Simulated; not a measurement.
# Charge state +2 of F_N in AlN (F-43m), part 2 of 2

Wanted: the geometry of F_N at charge +2 in AlN (F-43m), and the states that it brings. We take a cell of 54 host atoms with 1 N taken out and 1 F put in.

Plane-wave PAW DFT, r2SCAN and PBEsol; relaxation and single points of a defect supercell at fixed charge in a uniform background.

So far: Set-up; Relaxing the atoms, r2SCAN.

## Step 3: Single point

Level of this step: plane-wave PAW DFT, r2SCAN; single point of a charged defect supercell on the structure relaxed with r2SCAN; PAW set soft_1.

Defect states can disperse in a cell of this size, so the energy is taken again at a 2×2×2 shifted mesh, on the relaxed structure. This run also reports how far each state near the gap is spread.

The sampling is now a 2×2×2 shifted mesh.

qp2.point/input.yaml reads:

```yaml
crystal:
  checkpoint: "../qp2.relax.run"
  host: checkpoint
total_charge: 2
basis:
  ecutwfc: 500
  xc_grid: 2
hamiltonian:
  xc: r2scan
  pseudopotentials: { kind: paw, paw: { folder: soft_1 } }
kpoints:
  mp_grid: { grid: [2, 2, 2], shift: [0.5, 0.5, 0.5] }
scf:
  occupations: { method: fermi_dirac, width: 0.01 }
  max_iter: 80
output:
  forces: true
  eigenvalues: true
  charged_corrections:
    epsilon: 4.64
    static_epsilon: 8.51
    defect_position: [0.416667, 0.416667, 0.416667]
  eigenstates: { localisation: true }
  populations: true
  band_densities: [{ bands: [v1, v1] }, { bands: [c1, c1] }]
  write_density: true
  write_potential: true
  volumetric_format: npy
checkpoint:
  read: "../qp2.relax.run"
  write: "../qp2.point.run"
  compress: false
  write_wavefunctions: false
  write_every: 100000
```

Started as:

```console
dft run input.yaml --threads 4 --pin off --max-ram 7536MiB --backend cpu --events-out ev --progress --plain --runs-dir out
```

Numbers of over 12 decimals in the logs are rounded to 6 here.

Log:

```text
[...]
crystal.checkpoint: the structure is that of <dir>, a `relax` run, at its step 5: its result, under r2scan at a charge of 2 e; 54 atoms read, 0 with a starting moment; crystal.structure_sha256 for this input is
[...]
Crystal: 54 atoms, lattice volume = 563.102 Å³
Basis set: ecut = 500 eV, 14331 PW (Γ), exchange–correlation on 144×144×144 points (8 copies of the dense FFT grid, shifted against one another)
Bands: 162, of which v1, the nominal top of the filled ones, is band 108 counted from 1 (107 counted from 0)
Symmetry: 1 space group operations
[...]
k-points: 4 of 8 (time reversal used)
[...]
SCF iter   7: F=-25508.505562 eV  HF=-25508.505562 eV  |F-HF|=1.72e-9  |Δ(HF+E_count)|=   5.49e-8  Δρ=1.26e-6  dr2=7.58e-9  dr2_τ=5.47e-10  ethr=4.63e-11  ⟨swp⟩=17.5  Hψ=4755  notcnv=0
SCF 1 converged in 7 iterations: F = -25508.505562 eV  dr2 = 7.58e-9
[...]
SCF converged after 7 iterations
Free energy (F): -25508.505562 eV
[...]
Internal energy: -25508.505562 eV  (E = F + TS)
E sigma→0 (E₀):  -25508.505562 eV
Fermi energy:    8.795896 eV
[...]
--- Forces (eV/Å), atoms counted from 1 ---
  atom   1  Al     0.03685490     0.03760350     0.03560490
  atom   2  N     -0.04111965    -0.04356790    -0.03937683
  [... 24 atoms left out ...]
  atom  27  Al     0.03891516     0.04252364     0.03910112
  atom  28  F      0.01146827    -0.00179973     0.02213236
  atom  29  Al     0.01670682     0.01743063     0.05216473
  atom  30  N     -0.04575100    -0.04345402    -0.02082462
  [... 1 atom left out ...]
  atom  32  N     -0.05483771    -0.03785355    -0.02655640
  atom  33  Al     0.00353604     0.06406502     0.00251893
  atom  34  N     -0.03982895    -0.02023282    -0.04128124
  [... 9 atoms left out ...]
  atom  44  N     -0.03785578    -0.05152311    -0.03040693
  atom  45  Al     0.05622730     0.00777367     0.01562806
  atom  46  N     -0.02258552    -0.04173232    -0.04135584
  [... 8 atoms left out ...]
  max |Σ_I F_I| component: 1.62e-2 eV/Å
--- Charged-cell corrections in eV (Makov–Payne, q = +2.000 e, ε = 4.640 of the electrons, 8.510 with the ions) ---
[...]
E_corr1          = +2.170906  (monopole, q²α_M/2εL)
  F Makov-Payne    = n/a  (the rows are of the electrons' constant alone; dft place-levels tells what screens the charge)
[...]
--- Band table (eV) ---
[...]
[... further k-points left out ...]
--- Löwdin populations: 54 sites ---
  site symbol       q [e]
     0     Al      1.8681
     1      N      6.0234
  [... 24 atoms left out ...]
    26     Al      1.7985
    27      F      7.4147
    28     Al      1.7982
    29      N      6.0322
  [... 1 atom left out ...]
    31      N      6.0322
    32     Al      1.7991
    33      N      6.0321
  [... 9 atoms left out ...]
    43      N      6.0322
    44     Al      1.7986
    45      N      6.0322
  [... 8 atoms left out ...]
  spilling = 0.007700 (of n_electrons = 216.000000)
--- Band densities, each state counted as filled ---
  window                                       electrons  max residual (eV)  cut levels
  bands: [v1, v1]                               2.000000             2.5e-9           1
  bands: [c1, c1]                               2.000000             1.8e-4           0
```

The job ended after 38 s (4 threads of Arm Neoverse V2, shared host; peak memory 2.5 GiB).

Under r2SCAN at a 2×2×2 shifted mesh the largest force component on this structure is 0.06 eV/Å.

From eigenstates.tsv, first k-point; energies on the run's zero. The participation number counts the atoms that a state is spread over, of 54; bands count from 0.

```
spin  band  energy (eV)  occupation  participation  largest share on  share
both   102        6.356        2.00           25.5               N50   0.07
both   103        6.356        2.00           26.0               N48   0.07
both   104        6.446        2.00           27.7               N52   0.06
both   105        6.446        2.00           27.7               N48   0.06
both   106        6.695        2.00           23.7               N42   0.07
both   107        6.696        2.00           23.7                N8   0.07
both   108       11.005        0.00           19.6               F28   0.15
both   109       11.709        0.00           45.2              Al27   0.04
both   110       11.827        0.00           46.3               Al3   0.04
both   111       11.830        0.00           46.4               Al7   0.04
both   112       12.319        0.00           45.1              Al33   0.04
```

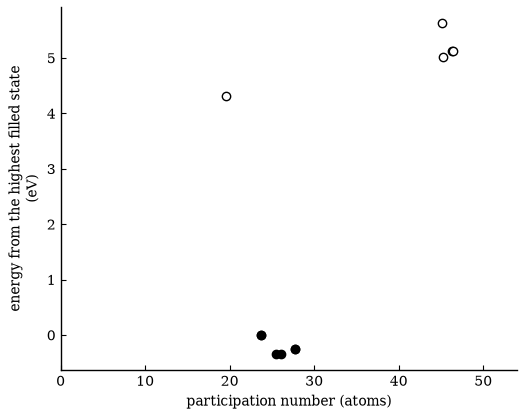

States next to the filling edge at the first k-point: energy against spread. Filled marks are occupied, open marks empty.

Under r2SCAN at the first k-point of a 2×2×2 shifted mesh, the highest filled state is spread over 24 of 54 atoms, and the lowest empty one, 4.31 eV above it, is spread over 20 of 54 atoms.

Löwdin populations of the atoms near the centre, and their excess over far atoms of the same element, which can also hold differences between inequivalent host sites (the log counts sites from 0):

```
atom  distance from the centre (Å)  electrons  excess
 F28                          0.01      7.415       -
Al45                          2.11      1.799  -0.070
Al29                          2.12      1.798  -0.071
Al33                          2.12      1.799  -0.070
Al27                          2.13      1.799  -0.070
 N46                          3.08      6.032   0.001
 N44                          3.08      6.032   0.001
 N34                          3.08      6.032   0.001
```

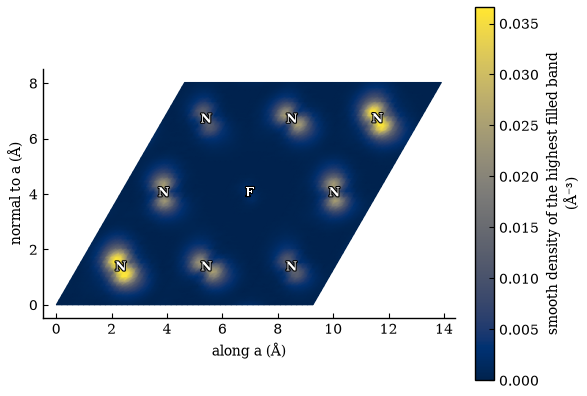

Smooth density of the highest filled band in the ac plane at fractional y = 0.417, through the centre, with atoms of N and F within 0.45 Å of it.

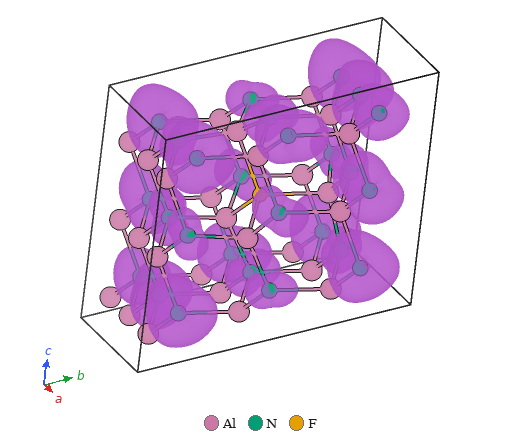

Surface of smooth density of the highest filled band = 0.0077 Å⁻³, which holds about 70 % of the integral of its size.

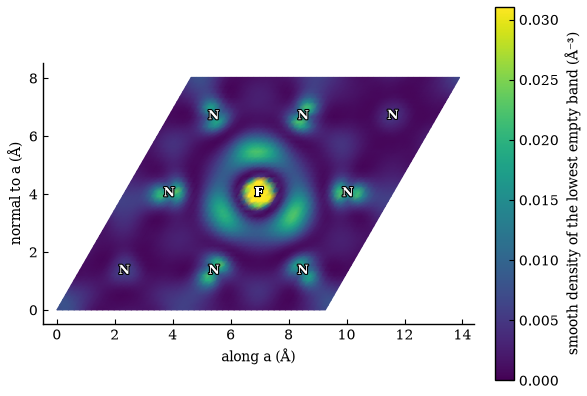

Smooth density of the lowest empty band in the ac plane at fractional y = 0.417, through the centre, with atoms of N and F within 0.45 Å of it.

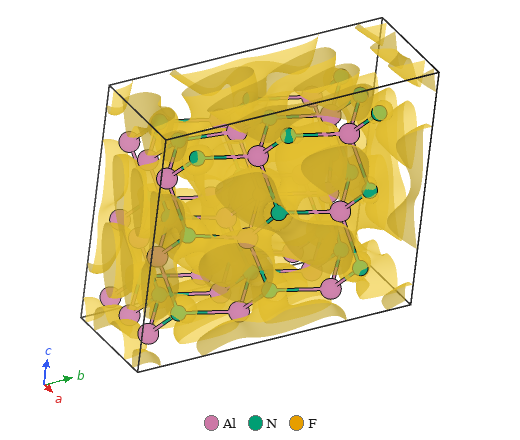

Surface of smooth density of the lowest empty band = 0.0039 Å⁻³, which holds about 70 % of the integral of its size.

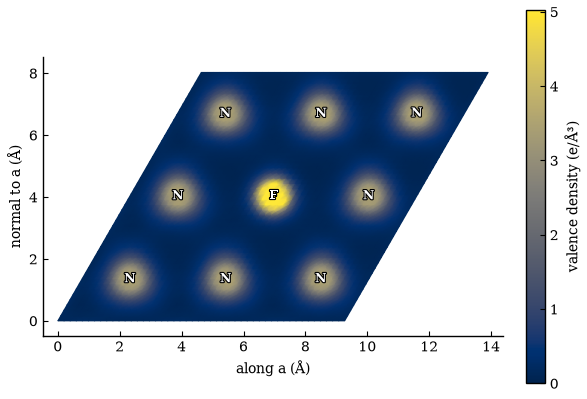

Valence density in the ac plane at fractional y = 0.417, through the centre, with atoms of N and F within 0.45 Å of it. It is the smooth field of the valence electrons, not physical close to the nuclei.

## Step 4: Single point, PBEsol

PBEsol on the same structure is run to see how far the result rests on the functional, though not on the errors that semilocal functionals share.

qp2.pbesol/input.yaml reads:

```yaml
crystal:
  checkpoint: "../qp2.relax.run"
  host: checkpoint
total_charge: 2
basis:
  ecutwfc: 420
  xc_grid: 2
hamiltonian:
  xc: pbesol
  pseudopotentials: { kind: paw, paw: { folder: soft_1 }, xc_functional: pbe }
kpoints:
  mp_grid: { grid: [2, 2, 2], shift: [0.5, 0.5, 0.5] }
scf:
  occupations: { method: fermi_dirac, width: 0.01 }
  max_iter: 80
output:
  forces: true
  eigenvalues: true
  charged_corrections:
    epsilon: 4.64
    static_epsilon: 8.51
    defect_position: [0.416667, 0.416667, 0.416667]
checkpoint:
  write: "../qp2.pbesol.run"
  compress: false
  write_wavefunctions: false
  write_every: 100000
```

Log:

```text
[...]
Crystal: 54 atoms, lattice volume = 563.102 Å³
Basis set: ecut = 420 eV, 10969 PW (Γ), exchange–correlation on 128×128×128 points (8 copies of the dense FFT grid, shifted against one another)
Bands: 162, of which v1, the nominal top of the filled ones, is band 108 counted from 1 (107 counted from 0)
Symmetry: 1 space group operations
[...]
k-points: 4 of 8 (time reversal used)
[...]
SCF iter   1: F=—  HF=-24956.800631 eV  |F-HF|=—  |Δ(HF+E_count)|=         —  Δρ=1.72e-1  dr2=2.18e2  ethr=3.10e-3  ⟨swp⟩=5.2  Hψ=2606  notcnv=0  defer=120
[...]
SCF iter   5: F=—  HF=-24897.424774 eV  |F-HF|=—  |Δ(HF+E_count)|=   8.38e-2  Δρ=3.90e-3  dr2=4.45e-2  ethr=1.20e-4  ⟨swp⟩=4.0  Hψ=1050  notcnv=0  defer=52
[...]
E sigma→0 (E₀):  -24897.412951 eV
Fermi energy:    8.599128 eV
[...]
--- Forces (eV/Å), atoms counted from 1 ---
  atom   1  Al     0.03938077     0.03981825     0.03692697
  atom   2  N     -0.04747657    -0.04994404    -0.04630258
  [... 24 atoms left out ...]
  atom  27  Al     0.06125583     0.06447789     0.06164468
  atom  28  F      0.00945881    -0.00428233     0.02169176
  atom  29  Al    -0.00787808    -0.00746662     0.07636060
  atom  30  N     -0.01884356    -0.01660283     0.04888730
  [... 1 atom left out ...]
  atom  32  N     -0.12264922    -0.06129361     0.00021321
  atom  33  Al    -0.02128700     0.08790905    -0.02196993
  atom  34  N     -0.01281479     0.05098162    -0.01401177
  [... 9 atoms left out ...]
  atom  44  N     -0.06069085    -0.11863512    -0.00403609
  atom  45  Al     0.07958361    -0.01639619    -0.00839066
  atom  46  N      0.04792917    -0.01520266    -0.01452138
  [... 8 atoms left out ...]
  max |Σ_I F_I| component: 6.36e-6 eV/Å
[...]
E_corr1          = +2.170906  (monopole, q²α_M/2εL)
[...]
--- Band table (eV) ---
[...]
[... further k-points left out ...]
[key lines of the parts left out:]
SCF converged after 10 iterations
Free energy (F): -24897.412951 eV
```

Run time: 19 s. Hardware: 4 threads; peak memory 1.9 GiB.

Under PBEsol at a 2×2×2 shifted mesh the largest force component on this structure is 0.12 eV/Å, so it isn't at rest in these settings. Filled and empty levels lie 3.49 eV apart.

From the caveats of place-levels on the r2SCAN run of this state at a 2×2×2 shifted mesh, each cut to its opening words:

- charge +2: it parts from the run at its places by a charge that spreads by about 2.1 Å along one vector (1.3 Å or more is wide), by its potential at epsilon 4.64, taken [...]
- charge +2: its alignment with the host at atomic sites is doubtful: the mean over the far sites moves by -0.2693 eV from their farther parts to their nearer, more than [...]

## Step 5: What came out

* charge: +2
* total moment: none, the run has no spin polarisation
* energy gained in the first finished relaxation of this state as set up: 3.87 eV, from the randomly displaced start
* largest displacement from the ideal sites (r2SCAN): 0.23 Å
* neighbours of F28 (r2SCAN): Al 2.11, Al 2.12, Al 2.12, Al 2.12, N 3.07, N 3.08, N 3.08, N 3.08, N 3.08, N 3.08, N 3.08, N 3.08, N 3.08, N 3.09 Å
* move of F28 off its site: 0.01 Å
* highest filled state at the first k-point: spread over 24 of 54 atoms
* lowest empty state at the first k-point: 4.31 eV above it, spread over 20 of 54 atoms

What this shows: At charge +2 the cell relaxes by 3.87 eV from its start (a figure that depends in part on that start) in its first finished relaxation; after the last one (r2SCAN) atoms stand up to 0.23 Å from the ideal sites; at the first k-point the highest filled state is spread over 24 of 54 atoms and the lowest empty one lies 4.31 eV above it. place-levels (r2SCAN) holds charge +2 at 0 μB, and puts (+2/+1) at 3.21 eV above the valence top, with a gap of 3.92 eV. The energy fell by 3.870 eV from the randomly displaced start; against the sites as typed, Al27 ends farthest off, by 0.23 Å, once the mean shift is taken out. Against a neutral run at the same places, place-levels reads the difference in charge as wide (2.14 Å where it is widest against the cell, wide from 1.31 Å); the carrier so read can be that of either run. Limits: r2SCAN makes the gap too small and tends to spread out bound carriers.

[Logs are printed without paths, hosts, clocks, repeated set-up lines and the standing remarks that a program may print on its own settings, such as how far it seeks lower states.]

[Hosts, paths, dates, database ids (printed as entryN), source tags and the programs' standing remarks are cut or masked in the printed files.]

[A defect's name tells the site on which it was built; relaxed atoms can leave that site.]

[For some hosts the program warned that the k-mesh of the response run may be too coarse for force constants and the static dielectric constant; such warnings are not shown here.]
